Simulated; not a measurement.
# How the lattice of diamond takes up heat

Diamond (C) in the cubic space group Fd3̄m; a = 3.532 Å. The phonons behind the curve were computed with LDA by linear response on a 6 × 6 × 6 mesh of wavevectors (a plane-wave cutoff of 420 eV and 12 × 12 × 12 k-points), at the computed lattice constants.

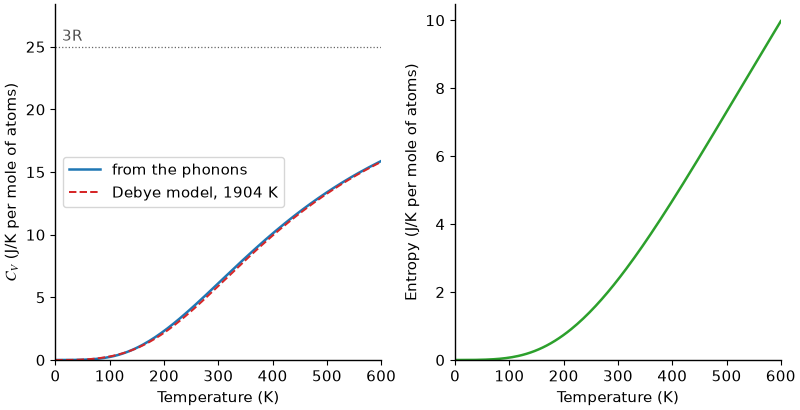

At 300 K the heat capacity is 6.1 J/K per mole of atoms, 25 % of the classical 3R = 24.9. It passes half of the classical value at 470 K. The highest phonon frequency is 1343 cm⁻¹, which corresponds to 1933 K: far below that temperature the stiffest modes are hardly excited. The dashed line is a Debye model with 1904 K, taken from the second moment of the spectrum. It departs most near 281 K, where it is 0.2 J/K lower than the sum over the computed modes. The vibrational entropy at 300 K is 2.4 J/K per mole of atoms. All of this is harmonic, at constant volume.

Run time: 26 s on 8 threads of Arm Neoverse V2, shared host (DFPT phonons, LDA, C, 2 atoms, k-mesh 12×12×12, cutoff 420 eV, q-mesh 6×6×6).
